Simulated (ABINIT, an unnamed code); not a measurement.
# AlOCl (Pmmn): G0W0 with ABINIT, start to end, part 2 of 3

Wanted: ground state, empty states, screening and self-energy for AlOCl (Pmmn).

ABINIT 10.8.3; PBEsol and many-body steps on it, plane waves. Known limits of the many-body steps: not at the basis limit; coarse k mesh.

So far. Step 2 (Ground state): The gap is indirect, with the least direct gap 0.23 eV higher.

### Step 3. Bands along the symmetry lines

Level of this step: DFT, PBEsol, plane waves, norm-conserving pseudopotentials (ABINIT).

The cheap functional maps the bands first; the places of the edges decide which points the dearer methods must see.

File run.abi:

```
acell 3*1.0 Angstrom
rprim 
  3.141440150000 0.000000000000 0.000000000000
  0.000000000000 3.619023340000 0.000000000000
  0.000000000000 0.000000000000 7.925986600000
ntypat 3
znucl 13 17 8
natom 6
typat 1 1 2 2 3 3
xred 
  0.500000000000 0.000000000000 0.896373420000
  0.000000000000 0.500000000000 0.103626580000
  0.000000000000 0.000000000000 0.685550880000
  0.500000000000 0.500000000000 0.314449120000
  0.500000000000 0.500000000000 0.951388750000
  0.000000000000 0.000000000000 0.048611250000
pp_dirpath "pseudos"
pseudos "Al.upf, Cl.upf, O.upf"
ecut 36
iscf -2
irdden 1
kptopt 0
nkpt 100
kpt 
  0.00000000 0.00000000 0.00000000
  0.06250000 0.00000000 0.00000000
  0.12500000 0.00000000 0.00000000
  0.18750000 0.00000000 0.00000000
  0.25000000 0.00000000 0.00000000
  0.31250000 0.00000000 0.00000000
  0.37500000 0.00000000 0.00000000
  0.43750000 0.00000000 0.00000000
  0.50000000 0.00000000 0.00000000
  0.50000000 0.06250000 0.00000000
  0.50000000 0.12500000 0.00000000
  0.50000000 0.18750000 0.00000000
  0.50000000 0.25000000 0.00000000
  0.50000000 0.31250000 0.00000000
  0.50000000 0.37500000 0.00000000
  0.50000000 0.43750000 0.00000000
  0.50000000 0.50000000 0.00000000
  0.43750000 0.50000000 0.00000000
  0.37500000 0.50000000 0.00000000
  0.31250000 0.50000000 0.00000000
  0.25000000 0.50000000 0.00000000
  0.18750000 0.50000000 0.00000000
  0.12500000 0.50000000 0.00000000
  0.06250000 0.50000000 0.00000000
  0.00000000 0.50000000 0.00000000
  0.00000000 0.43750000 0.00000000
  0.00000000 0.37500000 0.00000000
  0.00000000 0.31250000 0.00000000
  0.00000000 0.25000000 0.00000000
  0.00000000 0.18750000 0.00000000
  0.00000000 0.12500000 0.00000000
  0.00000000 0.06250000 0.00000000
  0.00000000 0.00000000 0.00000000
  0.00000000 0.00000000 0.06250000
  0.00000000 0.00000000 0.12500000
  0.00000000 0.00000000 0.18750000
  0.00000000 0.00000000 0.25000000
  0.00000000 0.00000000 0.31250000
  0.00000000 0.00000000 0.37500000
  0.00000000 0.00000000 0.43750000
  0.00000000 0.00000000 0.50000000
  0.06250000 0.00000000 0.50000000
  0.12500000 0.00000000 0.50000000
  0.18750000 0.00000000 0.50000000
  0.25000000 0.00000000 0.50000000
  0.31250000 0.00000000 0.50000000
  0.37500000 0.00000000 0.50000000
  0.43750000 0.00000000 0.50000000
  0.50000000 0.00000000 0.50000000
  0.50000000 0.06250000 0.50000000
  0.50000000 0.12500000 0.50000000
  0.50000000 0.18750000 0.50000000
  0.50000000 0.25000000 0.50000000
  0.50000000 0.31250000 0.50000000
  0.50000000 0.37500000 0.50000000
  0.50000000 0.43750000 0.50000000
  0.50000000 0.50000000 0.50000000
  0.43750000 0.50000000 0.50000000
  0.37500000 0.50000000 0.50000000
  0.31250000 0.50000000 0.50000000
  0.25000000 0.50000000 0.50000000
  0.18750000 0.50000000 0.50000000
  0.12500000 0.50000000 0.50000000
  0.06250000 0.50000000 0.50000000
  0.00000000 0.50000000 0.50000000
  0.00000000 0.43750000 0.50000000
  0.00000000 0.37500000 0.50000000
  0.00000000 0.31250000 0.50000000
  0.00000000 0.25000000 0.50000000
  0.00000000 0.18750000 0.50000000
  0.00000000 0.12500000 0.50000000
  0.00000000 0.06250000 0.50000000
  0.00000000 0.00000000 0.50000000
  0.50000000 0.00000000 0.00000000
  0.50000000 0.00000000 0.06250000
  0.50000000 0.00000000 0.12500000
  0.50000000 0.00000000 0.18750000
  0.50000000 0.00000000 0.25000000
  0.50000000 0.00000000 0.31250000
  0.50000000 0.00000000 0.37500000
  0.50000000 0.00000000 0.43750000
  0.50000000 0.00000000 0.50000000
  0.00000000 0.50000000 0.00000000
  0.00000000 0.50000000 0.06250000
  0.00000000 0.50000000 0.12500000
  0.00000000 0.50000000 0.18750000
  0.00000000 0.50000000 0.25000000
  0.00000000 0.50000000 0.31250000
  0.00000000 0.50000000 0.37500000
  0.00000000 0.50000000 0.43750000
  0.00000000 0.50000000 0.50000000
  0.50000000 0.50000000 0.00000000
  0.50000000 0.50000000 0.06250000
  0.50000000 0.50000000 0.12500000
  0.50000000 0.50000000 0.18750000
  0.50000000 0.50000000 0.25000000
  0.50000000 0.50000000 0.31250000
  0.50000000 0.50000000 0.37500000
  0.50000000 0.50000000 0.43750000
  0.50000000 0.50000000 0.50000000
istwfk *1
nband 23
nbdbuf 2
tolwfr 1e-08
nstep 40
prtwf 0
prtvol 0
indata_prefix "in"
outdata_prefix "out"
tmpdata_prefix "tmp"
```

Command:

```
> OMP_NUM_THREADS=1 mpirun -n 4 abinit run.abi > log
```

Numbers of over 12 decimals in the logs are rounded to 6 here.

Output:

```text
.Version 10.8.3 of ABINIT. v10.8.2 released Aug 2026.

 Symmetries : space group Pm m n (# 59); Bravais oP (primitive ortho.)
[... echo of the input left out ...]
== DATASET  1 ==================================================================
-   mpi_nproc: 4, omp_nthreads: 1 (-1 if OMP is not activated)

--- !DatasetInfo
iteration_state: {dtset: 1, }
dimensions: {natom: 6, nkpt: 100, mband: 23, nsppol: 1, nspinor: 1, nspden: 1, mpw: 6344, }
cutoff_energies: {ecut:  36.0, pawecutdg:  -1.0, }
electrons: {nelect:   3.20000000E+01, charge:   0.00000000E+00, occopt:   1.00000000E+00, tsmear:   1.00000000E-02, }

 Real(R)+Recip(G) space primitive vectors, cartesian coordinates (Bohr,Bohr^-1):
 R(1)=  5.9364615  0.0000000  0.0000000  G(1)=  0.1684505  0.0000000  0.0000000
 R(2)=  0.0000000  6.8389630  0.0000000  G(2)=  0.0000000  0.1462210  0.0000000
 R(3)=  0.0000000  0.0000000 14.9779440  G(3)=  0.0000000  0.0000000  0.0667648
 Unit cell volume ucvol=  6.0809315E+02 bohr^3
 Angles (23,13,12)=  9.00000000E+01  9.00000000E+01  9.00000000E+01 degrees

 getcut: wavevector=  0.0000  0.0000  0.0000  ngfft=  36  40  90
         ecut(hartree)=     36.000   => boxcut(ratio)=   2.16548

--- Pseudopotential description ------------------------------------------------
- Al Generated using ONCVPSP code by D. R. Hamann
- 13.00000   3.00000  180301                  znucl, zion, pspdat
12 -116133 2 -1 1876                          pspcod,pspxc,lmax,lloc,mmax
     nproj     2     2     2
  pspatm : epsatm=    0.68509285
         --- l  ekb(1:nproj) -->
             0    5.834965    0.726662
             1    6.225605    0.924840
             2   -2.432733   -0.548689
 pspatm: atomic psp has been read  and splines computed

- Cl Generated using ONCVPSP code by D. R. Hamann
- 17.00000   7.00000  180301                  znucl, zion, pspdat
12 -116133 2 -1 1028                          pspcod,pspxc,lmax,lloc,mmax
     nproj     2     2     2
  pspatm : epsatm=    8.95520293
         --- l  ekb(1:nproj) -->
[...]
pspatm: atomic psp has been read  and splines computed

- O Generated using ONCVPSP code by D. R. Hamann
-  8.00000   6.00000  180301                  znucl, zion, pspdat
12 -116133 2 -1 936                           pspcod,pspxc,lmax,lloc,mmax
     nproj     2     2     1
  pspatm : epsatm=    6.22910120
         --- l  ekb(1:nproj) -->
[...]
2   -1.335834
 pspatm: atomic psp has been read  and splines computed

--------------------------------------------------------------------------------

================================================================================
 prteigrs : about to open file out_EIG
 Non-SCF case, kpt    1 (  0.00000  0.00000  0.00000), residuals and eigenvalues=
  3.52E-09  6.46E-09  4.07E-09  3.38E-09  7.20E-09  5.34E-09  5.69E-09  6.59E-09
[...]
4.1511E-02  4.1511E-02  5.0279E-02  5.0279E-02  3.4048E-01  3.4048E-01
  3.6764E-01  3.6764E-01  4.5415E-01  4.5498E-01  4.8203E-01

--- !ResultsGS
iteration_state: {dtset: 1, }
comment   : Summary of ground state results
lattice_vectors:
- [  5.9364615,   0.0000000,   0.0000000, ]
- [  0.0000000,   6.8389630,   0.0000000, ]
- [  0.0000000,   0.0000000,  14.9779440, ]
lattice_lengths: [   5.93646,    6.83896,   14.97794, ]
lattice_angles: [ 90.000,  90.000,  90.000, ] # degrees, (23, 13, 12)
lattice_volume:   6.0809315E+02
convergence: {deltae:  0.000E+00, res2:  0.000E+00, residm:  9.999E-09, diffor:  0.000E+00, }
etotal    :  -7.06954185E+01
entropy   :   0.00000000E+00
fermie    :   8.06201991E-02
cartesian_stress_tensor: null
pressure_GPa: null
xred      :
- [  5.0000E-01,   0.0000E+00,   8.9637E-01, Al]
- [  0.0000E+00,   5.0000E-01,   1.0363E-01, Al]
- [  0.0000E+00,   0.0000E+00,   6.8555E-01, Cl]
- [  5.0000E-01,   5.0000E-01,   3.1445E-01, Cl]
- [  5.0000E-01,   5.0000E-01,   9.5139E-01,  O]
- [  0.0000E+00,   0.0000E+00,   4.8611E-02,  O]
cartesian_forces: null
force_length_stats: {min: null, max: null, mean: null, }

 Integrated electronic density in atomic spheres:
 ------------------------------------------------
 Atom  Sphere_radius  Integrated_density
[...]
================================================================================

 ----iterations are completed or convergence reached----

 Mean square residual over all n,k,spin=   62.143E-10; max=  99.989E-10
 reduced coordinates (array xred) for    6 atoms
[...]
0.500000000000      0.500000000000      0.951388750000
       0.000000000000      0.000000000000      0.048611250000

 cartesian coordinates (angstrom) at end:
    1      1.570720     0.000000     7.104644
    2      0.000000     1.809512     0.821343
    3      0.000000     0.000000     5.433667
    4      1.570720     1.809512     2.492320
    5      1.570720     1.809512     7.540694
    6      0.000000     0.000000     0.385292
 length scales=  1.889726125908  1.889726125908  1.889726125908 bohr
              =  1.000000000000  1.000000000000  1.000000000000 angstroms
 prteigrs : about to open file out_EIG
 Eigenvalues (hartree) for nkpt= 100  k points:
 kpt#   1, nband= 23, wtk=  1.00000, kpt=  0.0000  0.0000  0.0000 (reduced coord)
[...]
kpt#   2, nband= 23, wtk=  1.00000, kpt=  0.0625  0.0000  0.0000 (reduced coord)
[...]
kpt#   3, nband= 23, wtk=  1.00000, kpt=  0.1250  0.0000  0.0000 (reduced coord)
[...]
kpt#  99, nband= 23, wtk=  1.00000, kpt=  0.5000  0.5000  0.4375 (reduced coord)
[...]
0.34085    0.34085    0.36683    0.36683    0.45554    0.45650    0.48074
 kpt# 100, nband= 23, wtk=  1.00000, kpt=  0.5000  0.5000  0.5000 (reduced coord)
  -0.55427   -0.55427   -0.39443   -0.39443   -0.17631   -0.17631   -0.05992   -0.05992
  -0.04681   -0.04681    0.02155    0.02155    0.04151    0.04151    0.05028    0.05028
   0.34048    0.34048    0.36764    0.36764    0.45415    0.45498    0.48203

== END DATASET(S) ==============================================================
================================================================================

 -outvars: echo values of variables after computation  --------
            nband          23
             nkpt         100
          spgroup          59
 [... the other variables as echoed above ...]

 Calculation completed.
```

Numbers from this step:

- gap: 5.723 eV
- k of the valence top: 0.4375, 0, 0.5
- k of the conduction bottom: 0, 0, 0
- least direct gap: 5.982 eV

The gap is 5.723 eV, −0.026 eV from the run before at this level.

Electronic bands along the path, in eV, zero at the top of the highest filled band:

```tsv
point	band 13	band 14	band 15	band 16	band 17	band 18	band 19	band 20
Γ	-0.45	-0.34	-0.32	-0.26	5.72	6.88	7.76	8.71
X	-1.13	-1.13	-0.03	-0.03	6.90	6.90	10.05	10.05
S	-1.03	-1.03	-0.79	-0.79	7.33	7.33	7.36	7.36
Y	-1.08	-1.08	-0.27	-0.27	7.58	7.58	8.54	8.54
Γ	-0.45	-0.34	-0.32	-0.26	5.72	6.88	7.76	8.71
Z	-0.52	-0.37	-0.35	-0.23	6.56	6.81	7.67	8.46
U	-0.89	-0.89	-0.03	-0.03	6.89	6.89	10.05	10.05
R	-1.09	-1.09	-0.85	-0.85	7.04	7.04	7.78	7.78
T	-0.65	-0.65	-0.27	-0.27	7.73	7.73	8.21	8.21
Z	-0.52	-0.37	-0.35	-0.23	6.56	6.81	7.67	8.46
jump to X	-1.13	-1.13	-0.03	-0.03	6.90	6.90	10.05	10.05
U	-0.89	-0.89	-0.03	-0.03	6.89	6.89	10.05	10.05
jump to Y	-1.08	-1.08	-0.27	-0.27	7.58	7.58	8.54	8.54
T	-0.65	-0.65	-0.27	-0.27	7.73	7.73	8.21	8.21
jump to S	-1.03	-1.03	-0.79	-0.79	7.33	7.33	7.36	7.36
R	-1.09	-1.09	-0.85	-0.85	7.04	7.04	7.78	7.78
```

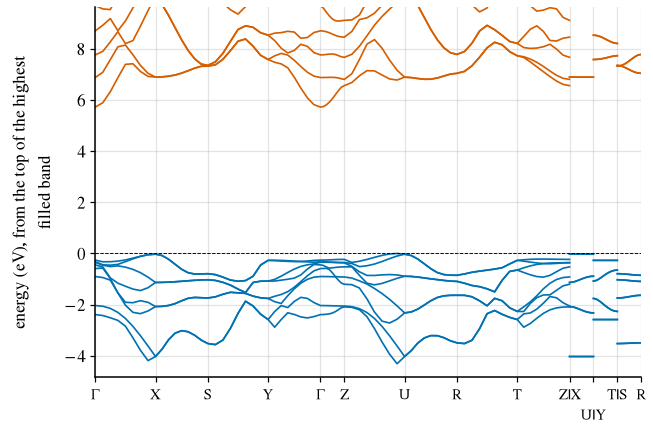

Electronic bands along the path; lines of filled and empty bands in two colours.

### Step 4. Empty states on the mesh, 4×4×2 mesh, 312 bands

The sums over transitions need many empty states on a uniform mesh; this step solves for them.

File run.abi:

```
acell 3*1.0 Angstrom
rprim 
  3.141440150000 0.000000000000 0.000000000000
  0.000000000000 3.619023340000 0.000000000000
  0.000000000000 0.000000000000 7.925986600000
ntypat 3
znucl 13 17 8
natom 6
typat 1 1 2 2 3 3
xred 
  0.500000000000 0.000000000000 0.896373420000
  0.000000000000 0.500000000000 0.103626580000
  0.000000000000 0.000000000000 0.685550880000
  0.500000000000 0.500000000000 0.314449120000
  0.500000000000 0.500000000000 0.951388750000
  0.000000000000 0.000000000000 0.048611250000
pp_dirpath "pseudos"
pseudos "Al.upf, Cl.upf, O.upf"
ecut 36
ngkpt 4 4 2
nshiftk 1
shiftk 0 0 0
kptopt 1
chksymbreak 0
iscf -2
irdden 1
istwfk *1
nband 312
nbdbuf 28
tolwfr 1e-09
nstep 60
prtvol 0
indata_prefix "in"
outdata_prefix "out"
tmpdata_prefix "tmp"
```

Output:

```text
.Version 10.8.3 of ABINIT. v10.8.2 released Aug 2026.

 Symmetries : space group Pm m n (# 59); Bravais oP (primitive ortho.)
[... echo of the input left out ...]
== DATASET  1 ==================================================================
-   mpi_nproc: 4, omp_nthreads: 1 (-1 if OMP is not activated)

--- !DatasetInfo
iteration_state: {dtset: 1, }
dimensions: {natom: 6, nkpt: 18, mband: 312, nsppol: 1, nspinor: 1, nspden: 1, mpw: 6344, }
cutoff_energies: {ecut:  36.0, pawecutdg:  -1.0, }
electrons: {nelect:   3.20000000E+01, charge:   0.00000000E+00, occopt:   1.00000000E+00, tsmear:   1.00000000E-02, }

 Real(R)+Recip(G) space primitive vectors, cartesian coordinates (Bohr,Bohr^-1):
 R(1)=  5.9364615  0.0000000  0.0000000  G(1)=  0.1684505  0.0000000  0.0000000
 R(2)=  0.0000000  6.8389630  0.0000000  G(2)=  0.0000000  0.1462210  0.0000000
 R(3)=  0.0000000  0.0000000 14.9779440  G(3)=  0.0000000  0.0000000  0.0667648
 Unit cell volume ucvol=  6.0809315E+02 bohr^3
 Angles (23,13,12)=  9.00000000E+01  9.00000000E+01  9.00000000E+01 degrees

 getcut: wavevector=  0.0000  0.0000  0.0000  ngfft=  36  40  90
         ecut(hartree)=     36.000   => boxcut(ratio)=   2.16548

--- Pseudopotential description ------------------------------------------------
- Al Generated using ONCVPSP code by D. R. Hamann
- 13.00000   3.00000  180301                  znucl, zion, pspdat
12 -116133 2 -1 1876                          pspcod,pspxc,lmax,lloc,mmax
     nproj     2     2     2
  pspatm : epsatm=    0.68509285
         --- l  ekb(1:nproj) -->
             0    5.834965    0.726662
             1    6.225605    0.924840
             2   -2.432733   -0.548689
 pspatm: atomic psp has been read  and splines computed

- Cl Generated using ONCVPSP code by D. R. Hamann
- 17.00000   7.00000  180301                  znucl, zion, pspdat
12 -116133 2 -1 1028                          pspcod,pspxc,lmax,lloc,mmax
     nproj     2     2     2
  pspatm : epsatm=    8.95520293
         --- l  ekb(1:nproj) -->
[...]
pspatm: atomic psp has been read  and splines computed

- O Generated using ONCVPSP code by D. R. Hamann
-  8.00000   6.00000  180301                  znucl, zion, pspdat
12 -116133 2 -1 936                           pspcod,pspxc,lmax,lloc,mmax
     nproj     2     2     1
  pspatm : epsatm=    6.22910120
         --- l  ekb(1:nproj) -->
[...]
2   -1.335834
 pspatm: atomic psp has been read  and splines computed

--------------------------------------------------------------------------------

================================================================================
 prteigrs : about to open file out_EIG
 Non-SCF case, kpt    1 (  0.00000  0.00000  0.00000), residuals and eigenvalues=
  1.24E-10  1.45E-10  1.51E-10  2.14E-10  3.76E-10  1.83E-10  3.35E-10  2.80E-10
  4.32E-10  2.74E-10  2.19E-10  2.04E-10  2.14E-10  1.73E-10  1.88E-10  3.30E-10
  2.32E-10  2.75E-10  4.16E-10  3.15E-10  1.68E-10  3.69E-10  3.39E-10  3.09E-10
[...]
-6.1729E-01 -5.1677E-01 -4.2788E-01 -4.2698E-01 -1.3816E-01 -9.9706E-02
 -6.5067E-02 -3.6459E-02 -6.2115E-03  6.7592E-03  4.8492E-02  5.9939E-02
  6.5196E-02  6.9004E-02  6.9659E-02  7.2071E-02  2.9192E-01  3.3445E-01
[...]
4.3845E+00  4.4126E+00  4.4163E+00  4.4207E+00  4.4232E+00  4.4260E+00
  4.4338E+00  4.4350E+00  4.4358E+00  4.4424E+00  4.4625E+00  4.4751E+00
 prteigrs : prtvol=0 or 1, do not print more k-points.

--- !ResultsGS
iteration_state: {dtset: 1, }
comment   : Summary of ground state results
lattice_vectors:
- [  5.9364615,   0.0000000,   0.0000000, ]
- [  0.0000000,   6.8389630,   0.0000000, ]
- [  0.0000000,   0.0000000,  14.9779440, ]
lattice_lengths: [   5.93646,    6.83896,   14.97794, ]
lattice_angles: [ 90.000,  90.000,  90.000, ] # degrees, (23, 13, 12)
lattice_volume:   6.0809315E+02
convergence: {deltae:  0.000E+00, res2:  0.000E+00, residm:  9.951E-10, diffor:  0.000E+00, }
etotal    :  -7.06954185E+01
entropy   :   0.00000000E+00
fermie    :   8.06201991E-02
cartesian_stress_tensor: null
pressure_GPa: null
xred      :
- [  5.0000E-01,   0.0000E+00,   8.9637E-01, Al]
- [  0.0000E+00,   5.0000E-01,   1.0363E-01, Al]
- [  0.0000E+00,   0.0000E+00,   6.8555E-01, Cl]
- [  5.0000E-01,   5.0000E-01,   3.1445E-01, Cl]
- [  5.0000E-01,   5.0000E-01,   9.5139E-01,  O]
- [  0.0000E+00,   0.0000E+00,   4.8611E-02,  O]
cartesian_forces: null
force_length_stats: {min: null, max: null, mean: null, }

 Integrated electronic density in atomic spheres:
 ------------------------------------------------
 Atom  Sphere_radius  Integrated_density
[...]
================================================================================

 ----iterations are completed or convergence reached----

 Mean square residual over all n,k,spin=   41.180E-11; max=  99.509E-11
 reduced coordinates (array xred) for    6 atoms
[...]
0.500000000000      0.500000000000      0.951388750000
       0.000000000000      0.000000000000      0.048611250000

 cartesian coordinates (angstrom) at end:
    1      1.570720     0.000000     7.104644
    2      0.000000     1.809512     0.821343
    3      0.000000     0.000000     5.433667
    4      1.570720     1.809512     2.492320
    5      1.570720     1.809512     7.540694
    6      0.000000     0.000000     0.385292
 length scales=  1.889726125908  1.889726125908  1.889726125908 bohr
              =  1.000000000000  1.000000000000  1.000000000000 angstroms
 prteigrs : about to open file out_EIG
 Eigenvalues (hartree) for nkpt=  18  k points:
 kpt#   1, nband=312, wtk=  0.03125, kpt=  0.0000  0.0000  0.0000 (reduced coord)
[...]
4.32675    4.32789    4.37668    4.38442    4.38453    4.41265    4.41634    4.42069
   4.42321    4.42596    4.43381    4.43505    4.43583    4.44235    4.46254    4.47510
 prteigrs : prtvol=0 or 1, do not print more k-points.

== END DATASET(S) ==============================================================
================================================================================

 -outvars: echo values of variables after computation  --------
            nband         312
             nkpt          18
          spgroup          59
 [... the other variables as echoed above ...]

 Calculation completed.
```

Numbers from this step:

| Item | Value |
| --- | --- |
| gap | 5.750 eV |
| k of the valence top | 0.5, 0, 0 |
| k of the conduction bottom | 0, 0, 0 |
| least direct gap | 5.982 eV |
| k points computed | 18 |
| lowest point of the top converged band, above the valence top | 111.5275 eV |

On this mesh the gap is 5.750 eV.

[end of part 2 of 3]

[Paths, hosts, dates, memory and timing lines, banners, echoed tables and standing remarks are left out of the program output.]

[Logs are printed without paths, hosts, clocks, repeated set-up lines and the standing remarks that a program may print on its own settings, such as how far it seeks lower states.]

[Runs of the session that timed out or met a known fault of the program may be left out.]

[Hosts, paths, dates, database ids (printed as entryN), source tags and the programs' standing remarks are cut or masked in the printed files.]

[G0W0 gaps are taken among the corrected bands and points alone; a level outside them can change the order at an edge.]

[Where the unnamed code stands beside ABINIT at settings called matched, ABINIT's density can come from a denser mesh and the files from another edition; pairs whose starting gaps differed by over 0.03 eV were left out, so agreement reads better than it is.]
